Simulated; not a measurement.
Geometry relaxation of HCl

HCl, computed with RKS PBE0-D4/def2-TZVP.

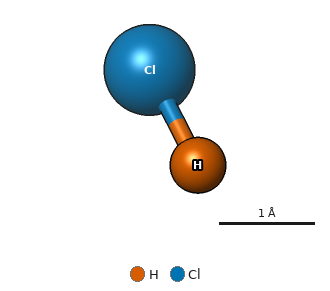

Figure 1. The input geometry (ball-and-stick view, seen at an oblique angle). Bond lengths as drawn: Cl–H 1.30 Å.

**Summary**

| quantity | value |
| --- | --- |
| outcome | converged |
| total energy | −12535.3211 eV |
| mean-field energy | −12535.3165 eV |
| dispersion energy | −0.0046 eV |
| SCF solution under orbital rotations | stable |
| largest force (length of the vector) at the end | 0.003 eV/Å |
| dipole moment | 1.26 D |
| hardware | 4 threads of Intel Xeon @ 2.50GHz, 180 GiB of memory available, shared host |
| wall time | 2.3 s (CPU time 4.4 s) |
| peak memory | 0.48 GiB |

**Input file**
```yaml
crystal:
  periodic: [false, false, false]
  atoms:
    - {symbol: H, position_ang: [0.752923, 1.582640, 0.731799]}
    - {symbol: Cl, position_ang: [1.463225, 2.461064, 1.373727]}
basis:
  gaussian: {orbitals: def2-TZVP}
hamiltonian: {xc: pbe0, dispersion: d4}
relax: {f_tol: 0.005, max_steps: 200}
```

Command:
```bash
dft run in.yaml --threads 4 --pin off --events-out ev --progress --plain --max-ram 9574MiB
```

**Output**
```
Functional definition: PBE0
  name "PBE0"
  cite "Adamo & Barone, J. Chem. Phys. 110, 6158 (1999) doi:10.1063/1.478522"
  cite "Perdew, Burke & Ernzerhof, Phys. Rev. Lett. 77, 3865 (1996) doi:10.1103/PhysRevLett.77.3865"
  parent pbe
  parameter a = 0.25
  parameter kappa = 0.804
  parameter beta = 0.06672455060314922
  exchange = (1 - a)*pbe_x(kappa = kappa, mu = beta*pi^2/3) + a*exact_x
  correlation = pbe_c(beta = beta)
312 factors; their error is unknown
mean field evaluation 1: about -12535.0509 eV, gradient 9.4e0 eV
mean field evaluation 2: about -12535.1278 eV, gradient 8.8e0 eV
mean field evaluation 4: about -12535.2712 eV, gradient 2.3e-1 eV
mean field evaluation 8: about -12535.3099 eV, gradient 6.1e-4 eV
mean field -12535.30991919 eV, -460.6641427920 hartree, gradient 4.3e-5 eV, S^2 0.000000; 0 other end points of the search recorded, 0 dependent functions left out
the calculation of the forces begins
reference -12535.30993464 eV, -460.6641433599 hartree; 9, 9 occupied and 34, 34 virtual orbitals, 312 factors
relax step   1: F+E_penalty+E_count = -12535.31451301 eV  Δ(F+E_penalty+E_count) = +0.000e0 eV  max|allowed force component| = 4.234e-1 eV/Å  Δτ_max = 0.0000 Å  (20 SCF iters, accepted)
these checks for a lower state are left out or cut short: starts, cluster_reference, orbital_swaps, neighbouring_geometries, increment
312 factors; their error is unknown
mean field evaluation 16: about -12535.3154 eV, gradient 9.3e-6 eV
mean field -12535.31540687 eV, -460.6643444606 hartree, gradient 9.6e-6 eV, S^2 0.000000; 0 other end points of the search recorded, 0 dependent functions left out
the calculation of the forces begins
reference -12535.31542226 eV, -460.6643450260 hartree; 9, 9 occupied and 34, 34 virtual orbitals, 312 factors
relax step   2: F+E_penalty+E_count = -12535.31999116 eV  Δ(F+E_penalty+E_count) = -5.478e-3 eV  max|allowed force component| = 1.733e-1 eV/Å  Δτ_max = 0.0062 Å  (25 SCF iters, accepted)
these checks for a lower state are left out or cut short: starts, cluster_reference, orbital_swaps, neighbouring_geometries, increment
312 factors; their error is unknown
mean field -12535.31645743 eV, -460.6643830679 hartree, gradient 1.0e-5 eV, S^2 0.000000; 0 other end points of the search recorded, 0 dependent functions left out
the calculation of the forces begins
reference -12535.31647277 eV, -460.6643836318 hartree; 9, 9 occupied and 34, 34 virtual orbitals, 312 factors
relax step   3: F+E_penalty+E_count = -12535.32103512 eV  Δ(F+E_penalty+E_count) = -1.044e-3 eV  max|allowed force component| = 5.940e-3 eV/Å  Δτ_max = 0.0042 Å  (24 SCF iters, accepted)
these checks for a lower state are left out or cut short: starts, cluster_reference, orbital_swaps, neighbouring_geometries, increment
312 factors; their error is unknown
mean field evaluation 32: about -12535.3165 eV, gradient 4.7e-6 eV
mean field -12535.31645820 eV, -460.6643830962 hartree, gradient 4.7e-6 eV, S^2 0.000000; 0 other end points of the search recorded, 0 dependent functions left out
the calculation of the forces begins
reference -12535.31647354 eV, -460.6643836601 hartree; 9, 9 occupied and 34, 34 virtual orbitals, 312 factors
relax step   4: F+E_penalty+E_count = -12535.32103618 eV  Δ(F+E_penalty+E_count) = -1.057e-6 eV  max|allowed force component| = 1.996e-3 eV/Å  Δτ_max = 0.0002 Å  (17 SCF iters, accepted)
```

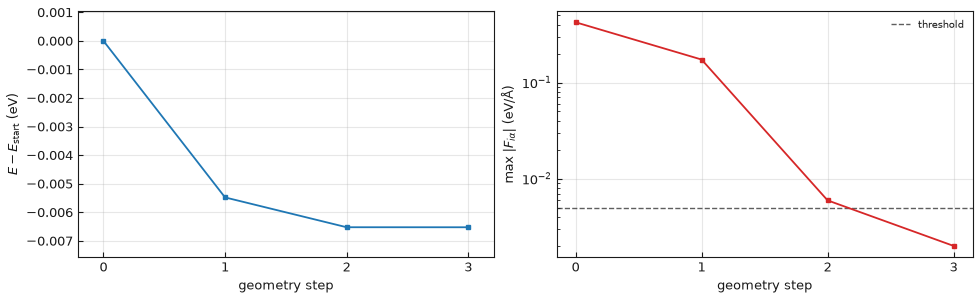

Figure 2. Progress of the relaxation, step by step (the first geometry is step 0 here and step 1 in the log). The energy falls by 0.007 eV in 3 geometry steps. The largest force component goes from 0.42 to 0.002 eV/Å. The largest moves after the best rigid fit, 0.010 Å, are those of H1 and Cl2. By element the largest moves are Cl 0.010 Å, H 0.010 Å. Distances before and after: H1–Cl2 1.299 → 1.279 Å. (Atoms are counted from 1 in the order of the input.)

```
312 factors; their error is unknown
mean field -12535.31645820 eV, -460.6643830961 hartree, gradient 2.3e-5 eV, S^2 0.000000; 1 other end points of the search recorded, 0 dependent functions left out
the calculation of the forces begins
reference -12535.31647354 eV, -460.6643836601 hartree; 9, 9 occupied and 34, 34 virtual orbitals, 312 factors
Total energy: -12535.32105152 eV, -460.6645518978 hartree
Atom 0 at     0.758488     1.589522     0.736828 Å, force     0.001614     0.001996     0.001459 eV/Å
Atom 1 at     1.457660     2.454182     1.368698 Å, force    -0.001614    -0.001996    -0.001459 eV/Å
Dipole moment:    -0.143575    -0.177557    -0.129754 e Å
```

**Trajectory as extended XYZ (Å, eV, eV/Å), 4 frames, from step=1 to step=4**
```
2
Properties=species:S:1:pos:R:3:forces:R:3 step=1 energy=-12535.31451
H     0.7529    1.5826    0.7318    0.3424   0.4234   0.3094
Cl    1.4632    2.4611    1.3737   -0.3424  -0.4234  -0.3094
2
Properties=species:S:1:pos:R:3:forces:R:3 step=2 energy=-12535.31999
H     0.7563    1.5868    0.7349    0.1401   0.1733   0.1266
Cl    1.4598    2.4569    1.3707   -0.1401  -0.1733  -0.1266
2
Properties=species:S:1:pos:R:3:forces:R:3 step=3 energy=-12535.32104
H     0.7586    1.5896    0.7369   -0.0048  -0.0059  -0.0043
Cl    1.4576    2.4541    1.3686    0.0048   0.0059   0.0043
2
Properties=species:S:1:pos:R:3:forces:R:3 step=4 energy=-12535.32104
H     0.7585    1.5895    0.7368    0.0016   0.0020   0.0015
Cl    1.4577    2.4542    1.3687   -0.0016  -0.0020  -0.0015
```
